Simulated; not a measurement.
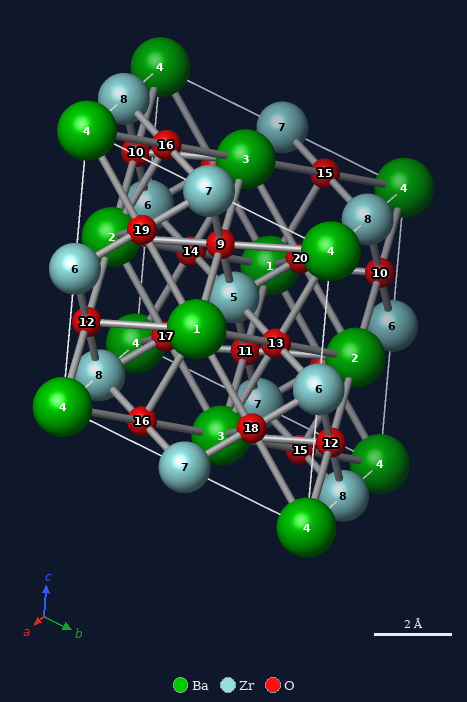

Figure 1. The input geometry (ball-and-stick view of the cell of the calculation, seen slightly off an axis; atoms are numbered from 1 in the order of the input).

# Single-point calculation, with input and output: BaZrO$_{3}$

- system: BaZrO$_{3}$ (Pm-3m, 20 atoms in the cell)
- method: DFT, PBEsol, dispersion d3bjatm, plane waves, PAW, no spin polarisation

The structure derives from a Materials Project entry. Figures and captions count atoms from 1; the log counts them from 0 in places.

**What the program printed**
```
Engine: dft, x86_64-unknown-linux-gnu
Pseudopotentials: kind: paw
Pseudopotential: Ba, paw, valence charge 10, recommended cutoff 420 eV (normal), Ba.paw
Pseudopotential: Zr, paw, valence charge 12, recommended cutoff 420 eV (normal), Zr.paw
Pseudopotential: O, paw, valence charge 6, recommended cutoff 420 eV (normal), O.paw
Functional definition: PBEsol
  exchange = pbesol_x
  correlation = pbesol_c
Crystal: 20 atoms, lattice volume = 292.276 Å³
Basis set: ecut = 420 eV, 5721 PW (Γ), exchange–correlation on 100×100×100 points (8 copies of the dense FFT grid, shifted against one another)
Bands: 100, of which v1, the nominal top of the filled ones, is band 80 counted from 1 (79 counted from 0)
Symmetry: 192 space group operations
Space group: Pm-3m (ITA 221), of the structure as read, at distance tolerance 6.6e-5 Å
k-points: 2 of 8
Non-local potential: Ba, projectors of the file, l = 0: 3, l = 1: 2, l = 2: 2, l = 3: 2
Non-local potential: Zr, projectors of the file, l = 0: 3, l = 1: 2, l = 2: 2, l = 3: 2
Non-local potential: O, projectors of the file, l = 0: 2, l = 1: 2, l = 2: 1
PAW form: soft (Blöchl's): semilocal exchange-correlation on the pseudo side does not see the compensation charge
PAW frozen core: Ba, regenerated for the run's functional, and the local potential with it (the file was generated under x = pbe(κ = 0.804, μ = 0.2195149727645171), c = pbe(β = 0.06672455060314922))
PAW frozen core: Zr, regenerated for the run's functional, and the local potential with it (the file was generated under x = pbe(κ = 0.804, μ = 0.2195149727645171), c = pbe(β = 0.06672455060314922))
PAW frozen core: O, regenerated for the run's functional, and the local potential with it (the file was generated under x = pbe(κ = 0.804, μ = 0.2195149727645171), c = pbe(β = 0.06672455060314922))
PAW one-centre angular grid: Ba, 194 points (default); XC on 64 Gauss nodes
PAW one-centre angular grid: Zr, 590 points (default); XC on 64 Gauss nodes
PAW one-centre angular grid: O, 110 points (default); XC on 64 Gauss nodes
Initial density: superposition of atomic densities (neutral atoms: chi_scale 0, normalization atom), corrected by the library's trained network
Initial wavefunctions: pseudopotential atomic-orbital guess
Functional: x = pbesol(κ = 0.804, μ = 0.12345679012345678), c = pbesol(β = 0.046)
SCF iter   1: F=—  HF=-46736.876126 eV  |F-HF|=—  |Δ(HF+E_count)|=         —  Δρ=1.59e-2  dr2=6.39e-1  ethr=1.77e-3  ⟨swp⟩=7.0  Hψ=890  notcnv=0  defer=4
SCF iter   2: F=—  HF=-46736.724267 eV  |F-HF|=—  |Δ(HF+E_count)|=   1.52e-1  Δρ=2.70e-3  dr2=9.95e-3  ethr=3.99e-4  ⟨swp⟩=3.0  Hψ=322  notcnv=0  defer=23
SCF iter   3: F=—  HF=-46736.723242 eV  |F-HF|=—  |Δ(HF+E_count)|=   1.03e-3  Δρ=1.16e-3  dr2=2.77e-3  ethr=6.22e-6  ⟨swp⟩=2.0  Hψ=354  notcnv=0  defer=9
automatic band count: iteration 3 solves 93 bands in place of 100: the levels show a gap, and the empty bands left out lie too high to hold charge; the band table lists the bands solved (type scf.n_extra_bands for more)
SCF iter   4: F=—  HF=-46736.723193 eV  |F-HF|=—  |Δ(HF+E_count)|=   4.93e-5  Δρ=1.45e-4  dr2=6.77e-5  ethr=1.73e-6  ⟨swp⟩=3.0  Hψ=365  notcnv=0  defer=9
SCF iter   5: F=—  HF=-46736.722851 eV  |F-HF|=—  |Δ(HF+E_count)|=   3.42e-4  Δρ=1.68e-5  dr2=1.29e-6  ethr=4.23e-8  ⟨swp⟩=2.0  Hψ=293  notcnv=0  defer=9
SCF iter   6: F=-46736.722850 eV  HF=-46736.722850 eV  |F-HF|=5.35e-8  |Δ(HF+E_count)|=   3.07e-7  Δρ=4.63e-6  dr2=8.40e-8  ethr=6.25e-11  ⟨swp⟩=11.5  Hψ=965  notcnv=0
SCF 1 converged in 6 iterations: F = -46736.722850 eV  dr2 = 8.40e-8
  greatest PAW one-centre occupation: 0.996 electrons in one spin orbital (limit 2), on the Zr atom at site 7 (counted from 0), in its partial waves of l = 0
```

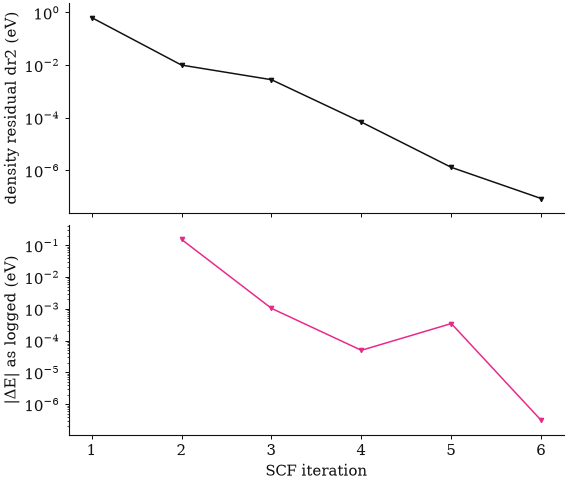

Figure 2. Convergence of the self-consistent field: density residual dr2 and size of the energy change against the SCF iteration. The residual falls at every step.

```
SCF converged after 6 iterations
Free energy (F): -46736.722850 eV
Harris-Foulkes:  -46736.722850 eV  (|F-HF|=5.35e-8)
Internal energy: -46736.722850 eV  (E = F + TS)
E sigma→0 (E₀):  -46736.722850 eV
Fermi energy:    11.435059 eV
--- Per-component energies (eV) ---
  E_band       = -365.340426
  E_kinetic    = 4126.129486
  E_local      = -7714.911402  (includes V_loc(G=0)·N_el)
  E_nonlocal   = 1119.328471
  E_hartree    = 2723.018203
  E_xc         = -2201.182897
  E_vxc        = -2448.759806  (∫ρ·V_xc dr)
  E_paw        = -33983.400284  (= ΣΔE_a)
  E_vpaw       = -893.190245  (= ΣTr[D̂ρ^β])
  E_aug_tail   = 0.029468  (compensation charges beyond the density's cutoff)
  E_ewald      = -10802.642097
  E_disp       = -4.783867  (pairwise vdW)
  E_core_change = 1.692069  (= ΣΔE_core)
  E_smearing   = -0.000000  (= −TS)
  E_closure    = -0.000000  (closes the sum)
  Σ components = -46736.722850   (vs F -46736.722850, Δ=0.00e0)
--- Forces (eV/Å), atoms counted from 1 ---
  atom   1  Ba     0.00000000    -0.00000000    -0.00000000
  atom   2  Ba     0.00000000    -0.00000000     0.00000000
  atom   3  Ba     0.00000000    -0.00000000     0.00000000
  atom   4  Ba     0.00000000    -0.00000000    -0.00000000
  atom   5  Zr     0.00000000    -0.00000000    -0.00000000
  atom   6  Zr     0.00000000    -0.00000000     0.00000000
  atom   7  Zr     0.00000000    -0.00000000     0.00000000
  atom   8  Zr     0.00000000    -0.00000000    -0.00000000
  atom   9  O      0.00000000     0.00000000     0.00000000
  atom  10  O     -0.00000000     0.00000000     0.00000000
  atom  11  O     -0.00000000     0.00000000    -0.00000000
  atom  12  O     -0.00000000     0.00000000    -0.00000000
  atom  13  O      0.00000000    -0.00000000     0.00000000
  atom  14  O      0.00000000     0.00000000     0.00000000
  atom  15  O     -0.00000000     0.00000000     0.00000000
  atom  16  O     -0.00000000    -0.00000000    -0.00000000
  atom  17  O     -0.00000000     0.00000000     0.00000000
  atom  18  O     -0.00000000    -0.00000000    -0.00000000
  atom  19  O     -0.00000000    -0.00000000     0.00000000
  atom  20  O     -0.00000000    -0.00000000    -0.00000000
  max |Σ_I F_I| component: 4.39e-25 eV/Å
--- Stress (GPa, compression-positive) ---
       -2.553923       0.000000      -0.000000
       -0.000000      -2.553923      -0.000000
        0.000000       0.000000      -2.553923
  P = ⅓ Tr σ = -2.5539 GPa (-25.539 kbar)
--- Band table (eV) ---
  k-point 0: bands = ["-37.0216", "-37.0216", "-37.0216", "-37.0216", "-15.4699", "-15.4699", "-15.4699", "-15.4699", "-15.3738", "-15.3738", "-15.3738", "-15.3738", "-15.3738", "-15.3738", "-15.3738", "-15.3738", "-15.1299", "-15.1299", "-15.1299", "-15.1299", "-6.0431", "-6.0431", "-6.0431", "-6.0431", "-5.7606", "-5.7606", "-5.7606", "-5.7606", "-5.7606", "-5.7606", "-5.7606", "-5.7606", "-0.5952", "-0.5952", "-0.5952", "-0.5952", "-0.5952", "-0.5952", "-0.5952", "-0.5952", "-0.2267", "-0.2267", "-0.2267", "-0.2267", "6.7424", "6.7424", "6.7424", "6.7424", "7.3011", "7.3011", "7.3011", "7.3011", "7.3011", "7.3011", "7.3011", "7.3011", "7.5133", "7.5133", "7.5133", "7.5133", "7.5133", "7.5133", "7.5133", "7.5133", "7.7313", "7.7313", "7.7313", "7.7313", "9.0756", "9.0756", "9.0756", "9.0756", "9.0756", "9.0756", "9.0756", "9.0756", "9.2330", "9.2330", "9.2330", "9.2330", "14.7581", "14.7581", "14.7581", "14.7581", "14.7581", "14.7581", "14.7581", "14.7581", "15.0364", "15.0364", "15.0364", "15.0364", "16.8112"]
  k-point 1: bands = ["-37.0249", "-37.0216", "-37.0216", "-37.0183", "-15.5841", "-15.5841", "-15.5087", "-15.4967", "-15.4967", "-15.3752", "-15.3752", "-15.3663", "-15.2443", "-15.2443", "-15.2370", "-15.2370", "-15.1849", "-15.1431", "-15.1405", "-15.1405", "-6.5555", "-6.4492", "-6.4492", "-6.2009", "-5.8523", "-5.8523", "-5.8104", "-5.7682", "-5.2904", "-5.2904", "-5.2770", "-5.2770", "-0.7591", "-0.7591", "-0.6379", "-0.4602", "-0.4602", "-0.4124", "-0.4124", "-0.3894", "-0.3894", "-0.3418", "-0.3100", "-0.3100", "6.0181", "6.0726", "6.0726", "6.1306", "6.5605", "6.5605", "6.6320", "7.2752", "7.2752", "7.3097", "7.3097", "7.3348", "7.4549", "7.6053", "7.6053", "7.6677", "7.6677", "8.1391", "8.1391", "8.3049", "8.3049", "8.3856", "8.4640", "8.4640", "8.5006", "8.6754", "8.6754", "9.1373", "9.1373", "9.2871", "9.2871", "9.3281", "9.3281", "9.4446", "9.4446", "9.7515", "13.1186", "14.1689", "14.1689", "14.4112", "14.4112", "15.2915", "15.3368", "15.4977", "15.4977", "15.6693", "15.6693", "15.8203", "15.8203"]
```

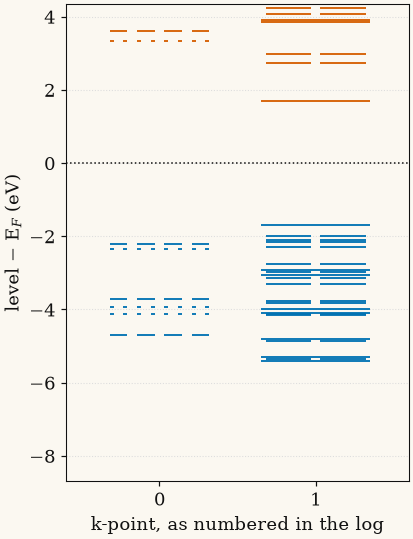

Figure 3. Kohn–Sham levels near the Fermi level (dotted) at the few k-points that the log prints; levels within 0.02 eV of each other stand side by side. Among these points the highest filled and lowest empty levels are 3.37 eV apart, which is the gap on the mesh.

The run was set up as follows.

**The input**
```yaml
crystal:
  lattice:
    - [-4.1806569721, 4.1806569721, 4.1806569721]
    - [4.1806569721, -4.1806569721, 4.1806569721]
    - [4.1806569721, 4.1806569721, -4.1806569721]
  atoms:
    - { symbol: Ba, position: [0.0, 0.5, 0.5] }
    - { symbol: Ba, position: [0.5, 0.0, 0.5] }
    - { symbol: Ba, position: [0.5, 0.5, 0.0] }
    - { symbol: Ba, position: [0.0, 0.0, 0.0] }
    - { symbol: Zr, position: [0.5, 0.5, 0.5] }
    - { symbol: Zr, position: [0.0, 0.0, 0.5] }
    - { symbol: Zr, position: [0.0, 0.5, 0.0] }
    - { symbol: Zr, position: [0.5, 0.0, 0.0] }
    - { symbol: O, position: [0.75, 0.5, 0.75] }
    - { symbol: O, position: [0.25, 0.0, 0.75] }
    - { symbol: O, position: [0.25, 0.5, 0.25] }
    - { symbol: O, position: [0.75, 0.0, 0.25] }
    - { symbol: O, position: [0.75, 0.75, 0.5] }
    - { symbol: O, position: [0.25, 0.25, 0.5] }
    - { symbol: O, position: [0.25, 0.75, 0.0] }
    - { symbol: O, position: [0.75, 0.25, 0.0] }
    - { symbol: O, position: [0.5, 0.25, 0.25] }
    - { symbol: O, position: [0.0, 0.75, 0.25] }
    - { symbol: O, position: [0.0, 0.25, 0.75] }
    - { symbol: O, position: [0.5, 0.75, 0.75] }
basis:
  ecutwfc: 420
  xc_grid: 2
kpoints:
  mp_grid: { grid: [2, 2, 2], shift: [0.5, 0.5, 0.5] }
hamiltonian:
  xc: pbesol
  dispersion: d3bjatm
scf:
  occupations: { method: gaussian, width: 0.02 }
  mixing: { preconditioner: local_kerker }
output:
  forces: true
  eigenvalues: true
  stress: true
```

Launched with:
```bash
dft run input.yaml --threads 8 --pin off --max-ram 14336MiB --backend cpu --events-out ev --progress --plain --runs-dir out
```

**Summary**

```csv
quantity,value
outcome,converged
space group (tolerance 0.01 Å),Pm-3m (221)
electrons treated,160
free energy,−46736.7229 eV
Fermi energy,11.435 eV
gap on the k-point mesh,3.37 eV
pressure,−2.55 GPa
largest force (length of the vector),under 0.001 eV/Å
hardware,"8 threads of AMD EPYC (Zen 5), 192 GiB of memory available, shared host"
wall time,0.84 s (CPU time 4.2 s)
peak memory,0.73 GiB
```

**Remarks**

Settings chosen away from the usual ones: hamiltonian.dispersion set to d3bjatm; scf.mixing.preconditioner set to local_kerker.
